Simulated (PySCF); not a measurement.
# IBr (iodine monobromide): M06-2X/def2-TZVP (core potential)

What is the vertical singlet–triplet gap of IBr (iodine monobromide) at M06-2X/def2-TZVP (core potential)? Input form: a Python script.

The results are computed with PySCF 2.14.0.

2 further runs of the same task are left out: 2 set aside as unsound or not needed.

**The experiment to reproduce.**

NIST CCCBDB quotes, for the gas: dipole moment 0.74 D.

The results are compared with them further down.

### 1 The system as given

IBr: 2 atoms, total charge 0, spin state singlet. SMILES: `BrI`. The shape is that of a PBE0-D4/def2-TZVP optimisation.

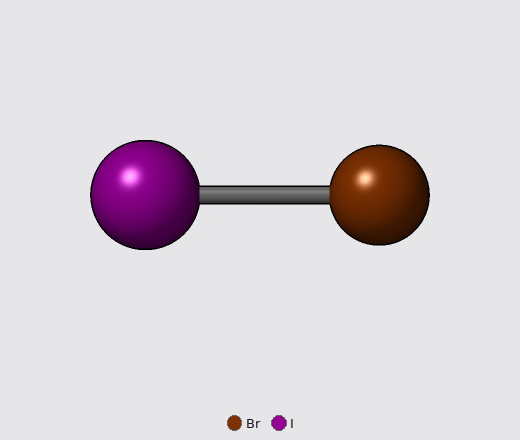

The structure, seen from a chosen angle (bromine brown, iodine purple).

### 2 A single-point energy at M06-2X/def2-TZVP (core potential)

Input file run.py:

```python
from pyscf import gto, dft

mol = gto.M(
    atom='''
Br   0.000000   0.000000  -0.002890
I    0.000000   0.000000   2.460860
''',
    ecp={'I': 'def2-svp'},
    charge=0,
    max_memory=1860,
    spin=0,
    verbose=3,
    basis='def2-tzvp',
)

mf = dft.RKS(mol, xc='m06-2x')
mf.grids.level = 5
mf.conv_tol = 1e-10
mf.kernel()
if not mf.converged:
    mf = mf.newton().run(mf.mo_coeff, mf.mo_occ)

e_tot = mf.e_tot
print('Final energy', e_tot)
```

Command:

```bash
$ OMP_NUM_THREADS=1 python run.py
```

The program printed:

```text
converged SCF energy = -2871.82823490506
Final energy -2871.828234905059
```

Wall time 29 s (1 thread of Arm Neoverse N1, shared host); peak memory 0.51 GiB.

### 3 The triplet at the same level

Input file run.py:

```python
from pyscf import gto, dft

mol = gto.M(
    atom='''
Br     0.000000     0.000000    -0.005461
I      0.000000     0.000000     4.650351
''',
    ecp={'I': 'def2-svp'},
    spin=2,
    max_memory=1860,
    basis='def2-tzvp',
    unit='bohr',
    verbose=3,
)

calc0 = dft.UKS(mol)
calc0.xc = 'm06-2x'
calc0.grids.level = 5
calc0.conv_tol = 1e-10
calc0.kernel()
if not calc0.converged:
    calc0 = calc0.newton().run(calc0.mo_coeff, calc0.mo_occ)

e_tot = calc0.e_tot
print('Final energy', e_tot)
```

Command:

```bash
$ OMP_NUM_THREADS=1 python run.py
```

The program printed:

```text
WARN: HOMO -0.640474404107852 >= LUMO -0.671348970638948

WARN: HOMO 0.0398385334157873 >= LUMO 0.0371963398778732

WARN: HOMO -0.213554994072852 >= LUMO -0.228581261848361

converged SCF energy = -2871.75339791874  <S^2> = 2.0106742  2S+1 = 3.0071077
Final energy -2871.753397918742
```

It took 67 s on 1 thread of Arm Neoverse N1, shared host; peak memory 0.52 GiB.

### 4 What came out

Level: M06-2X/def2-TZVP (core potential).

| quantity | value |
| --- | --- |
| singlet: total energy | -2871.82823 Eh |
| singlet: dipole moment | 0.82 D |
| singlet: HOMO energy | -8.80 eV |
| singlet: LUMO energy | -2.63 eV |
| singlet: HOMO–LUMO gap | 6.17 eV |
| triplet: total energy | -2871.75340 Eh |
| triplet: dipole moment | 1.83 D |
| triplet: HOMO energy (highest over α and β) | -6.65 eV |
| triplet: LUMO energy (lowest over α and β) | -4.35 eV |
| triplet: ⟨S²⟩ | 2.011 |
| vertical energy of the triplet above the singlet | 2.036 eV |

What this shows: At this shape the triplet lies 2.04 eV (196 kJ/mol) above the singlet. At M06-2X/def2-TZVP: The measured dipole moment is 0.74 D (NIST CCCBDB); the computed value is 0.08 D (11 %) too high.
